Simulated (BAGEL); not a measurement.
# SiH2Cl2 (dichlorosilane (DCS)): HF/6-31G(d) (density fitting with qzvpp-jkfit, spherical functions)

What is the vertical electron affinity of SiH2Cl2 (dichlorosilane (DCS)) at HF/6-31G* (density fitting with qzvpp-jkfit, spherical functions)? 

The calculation is run with BAGEL 1.2.2.

15 further runs of the same task are left out: 2 that didn't finish, 13 set aside as unsound or not needed.

**What was measured.**

From NIST CCCBDB, for the gas: dipole moment 1.13 D.

The results are compared with them further down.

### 1 Starting point

SiH2Cl2 has 5 atoms, charge 0, and is taken as a singlet. As SMILES, `Cl[SiH2]Cl`. The shape is that of a PBE0-D4/def2-TZVP optimisation.

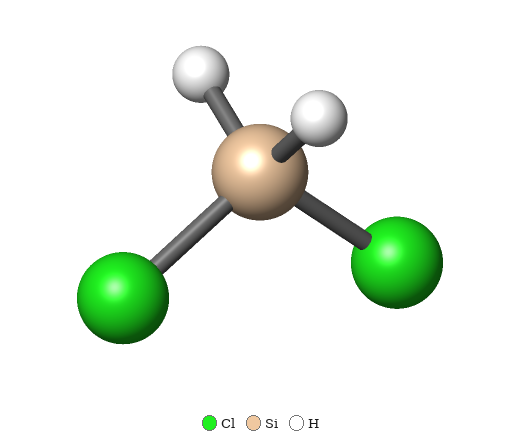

The structure, seen from a chosen angle (chlorine green, silicon light orange, hydrogen white).

### 2 The energy at HF/6-31G(d) (density fitting with qzvpp-jkfit, spherical functions)

The input, input.json:

```json
{ "bagel": [

{
  "title": "molecule",
  "basis": "6-31gs.json",
  "df_basis": "qzvpp-jkfit",
  "angstrom": true,
  "geometry": [
    { "atom": "Cl", "xyz": [   -1.036100,   -0.393400,    1.609300 ] },
    { "atom": "Si", "xyz": [    0.136800,   -0.071700,   -0.028900 ] },
    { "atom": "Cl", "xyz": [   -0.799200,    1.196800,   -1.324000 ] },
    { "atom": "H", "xyz": [    0.352000,   -1.362200,   -0.711200 ] },
    { "atom": "H", "xyz": [    1.396500,    0.556600,    0.413400 ] }
  ]
},
{
  "title": "hf"
},
{
  "title": "print",
  "file": "orbitals.molden",
  "orbitals": true
}

]}
```

The basis set 6-31G* is read from a file made from the Basis Set Exchange's data (not shown).

The run is started by

```console
$ BAGEL_NUM_THREADS=1 BAGEL input.json > input.out
```

The program printed:

```text
* using 1 threads per process

  ===============================================================
  ===============================================================

  *** Geometry ***

  { "atom" : "Cl", "xyz" : [     -1.957945,     -0.743418,      3.041136 ] },
  { "atom" : "Si", "xyz" : [      0.258515,     -0.135493,     -0.054613 ] },
  { "atom" : "Cl", "xyz" : [     -1.510269,      2.261624,     -2.501997 ] },
  { "atom" : "H", "xyz" : [      0.665184,     -2.574185,     -1.343973 ] },
  { "atom" : "H", "xyz" : [      2.639003,      1.051822,      0.781213 ] },

  Number of auxiliary basis functions:      420

  Since a DF basis is specified, we compute 2- and 3-index integrals:
    o Being stored without compression. Storage requirement is 0.011 GB

  Number of basis functions:       58
  Number of electrons      :       50

    * METHOD: MOLECULE                             0.15

  *** RHF ***

  === Nuclear Repulsion ===
   191.9634209879

      * DIIS with orbital gradients will be used.

  === RHF iteration (6-31gs.json) ===
      0      -1209.06957271          0.01130016           0.04
      1      -1209.12674132          0.00471910           0.03
      2      -1209.13598538          0.00093059           0.03
      3      -1209.13648226          0.00011595           0.03
      4      -1209.13649250          0.00003505           0.03
      5      -1209.13649352          0.00000832           0.03
      6      -1209.13649358          0.00000162           0.04
      7      -1209.13649358          0.00000026           0.03
      8      -1209.13649358          0.00000005           0.03
      9      -1209.13649358          0.00000002           0.03
     10      -1209.13649358          0.00000000           0.04
    * SCF iteration converged.

    * Permanent dipole moment:
           (   -0.659938,     0.296205,     0.107442) a.u.

    * METHOD: HF                                   0.48

    * METHOD: PRINT                                0.01

  ===============================================================
```

Wall time 0.76 s (1 thread of Arm Neoverse V1, shared host).

### 3 The doublet anion at the same level

The input, hf.json:

```json
{ "bagel" : [

{
  "title" : "molecule",
  "basis" : "6-31gs.json",
  "df_basis" : "qzvpp-jkfit",
  "angstrom" : true,
  "geometry" : [
    { "atom" : "Cl", "xyz" : [   -1.036100,   -0.393400,    1.609300 ] },
    { "atom" : "Si", "xyz" : [    0.136800,   -0.071700,   -0.028900 ] },
    { "atom" : "Cl", "xyz" : [   -0.799200,    1.196800,   -1.324000 ] },
    { "atom" : "H", "xyz" : [    0.352000,   -1.362200,   -0.711200 ] },
    { "atom" : "H", "xyz" : [    1.396500,    0.556600,    0.413400 ] }
  ]
},
{ "title" : "uhf", "charge" : -1, "nopen" : 1 },
{ "title" : "print", "file" : "orbitals.molden", "orbitals" : true }

]}
```

The basis set 6-31G* is read from a file made from the Basis Set Exchange's data (not shown).

The run is started by

```console
$ BAGEL_NUM_THREADS=1 BAGEL hf.json > hf.out
```

The program printed:

```text
* using 1 threads per process

  ===============================================================
  ===============================================================

  *** Geometry ***

  { "atom" : "Cl", "xyz" : [     -1.957945,     -0.743418,      3.041136 ] },
  { "atom" : "Si", "xyz" : [      0.258515,     -0.135493,     -0.054613 ] },
  { "atom" : "Cl", "xyz" : [     -1.510269,      2.261624,     -2.501997 ] },
  { "atom" : "H", "xyz" : [      0.665184,     -2.574185,     -1.343973 ] },
  { "atom" : "H", "xyz" : [      2.639003,      1.051822,      0.781213 ] },

  Number of auxiliary basis functions:      420

  Since a DF basis is specified, we compute 2- and 3-index integrals:
    o Being stored without compression. Storage requirement is 0.011 GB

  Number of basis functions:       58
  Number of electrons      :       50

    * METHOD: MOLECULE                             0.15

  *** Open-shell HF ***

  === Nuclear Repulsion ===
   191.9634209879

      * DIIS with orbital gradients will be used.

  === UHF iteration (6-31gs.json) ===
      0      -1208.95960500          0.01718180           0.07
      1      -1209.01530084          0.00641271           0.07
      2      -1209.02339750          0.00223158           0.07
      3      -1209.02512713          0.00068718           0.07
      4      -1209.02609913          0.00035859           0.07
      5      -1209.02639746          0.00024590           0.07
      6      -1209.02679245          0.00008129           0.07
      7      -1209.02680800          0.00003669           0.07
      8      -1209.02681074          0.00001212           0.07
      9      -1209.02681105          0.00000305           0.07
     10      -1209.02681109          0.00000093           0.07
     11      -1209.02681110          0.00000049           0.07
     12      -1209.02681111          0.00000040           0.07
     13      -1209.02681111          0.00000037           0.07
     14      -1209.02681111          0.00000038           0.07
     15      -1209.02681111          0.00000037           0.07
     16      -1209.02681111          0.00000036           0.07
     17      -1209.02681109          0.00000027           0.07
     18      -1209.02681109          0.00000011           0.07
     19      -1209.02681108          0.00000005           0.07
     20      -1209.02681108          0.00000002           0.07
     21      -1209.02681108          0.00000001           0.07
     22      -1209.02681108          0.00000001           0.07
    * SCF iteration converged.

    * S^2 (UHF) is 0.7580

    * Permanent dipole moment:
           (    0.158973,    -0.071552,    -0.025414) a.u.

    * METHOD: UHF                                  1.74

    * METHOD: PRINT                                0.01

  ===============================================================
```

It took 2 s on 1 thread of Arm Neoverse V1, shared host.

### 4 Results

At HF/6-31G* (density fitting with qzvpp-jkfit, spherical functions):

```
                                         quantity           value
                    singlet SiH2Cl2: total energy  -1209.13649 Eh
                   singlet SiH2Cl2: dipole moment          1.86 D
                     singlet SiH2Cl2: HOMO energy       -12.46 eV
                     singlet SiH2Cl2: LUMO energy         3.27 eV
                   singlet SiH2Cl2: HOMO–LUMO gap        15.74 eV
                      doublet anion: total energy  -1209.02681 Eh
                              doublet anion: ⟨S²⟩           0.758
vertical electron affinity (to the doublet anion)       -2.985 eV
```

What this shows: The anion lies 2.98 eV (69 kcal/mol) above the neutral: the electron isn't bound at this level, and such a value depends on the basis. Without diffuse functions anions come out too high. Hartree–Fock misses the correlation that binds many anions. At HF/6-31G*: Experiment gives 1.13 D for the dipole moment (NIST CCCBDB), so the computed value is 0.73 D (64 %) too high.
